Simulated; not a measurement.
# Optical absorption of GaS by PBEsol, r²SCAN and LDA

GaS (space group P6₃/mmc, No. 194), a = 3.585 Å and c = 15.500 Å. The same cell was run with PBEsol, r²SCAN and LDA on 9 × 9 × 2 k-points with the bands interpolated in between, from independent transitions between the bands. The plot shows ε₂ for a field along the optic axis.

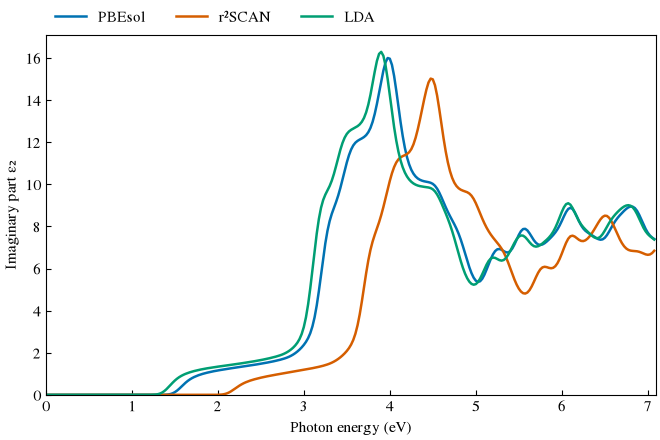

```
functional  smallest vertical gap (eV)  ε∞, field along the optic axis  one peak of ε₂ (eV)
    PBEsol                        1.54                            7.86                  4.0
    r²SCAN                        2.15                            6.74                  4.5
       LDA                        1.40                            8.16                  3.9
```

r²SCAN opens the widest vertical gap, 2.15 eV, 0.75 eV more than LDA, and has the lowest ε∞. Moved up by 0.60 eV, the curve of LDA stays within 11 % of the tallest peak from that of r²SCAN. The attraction between electron and hole is left out; it would move strength to lower energies. Local fields are left out. All of these functionals as a rule give too small a gap.

Values given without a source come from calculations.

What the underlying runs cost (SCF, optical response and bands, GaS, 8 atoms, k-mesh 7×7×2, dense mesh 9×9×2), all on 4 threads of AMD EPYC 7R43 (Zen 3), shared host:

| level | cutoff | wall time |
| --- | --- | --- |
| PBEsol | 420 eV | 81 s |
| LDA | 420 eV | 78 s |
| r2SCAN | 500 eV | 1.9 min |
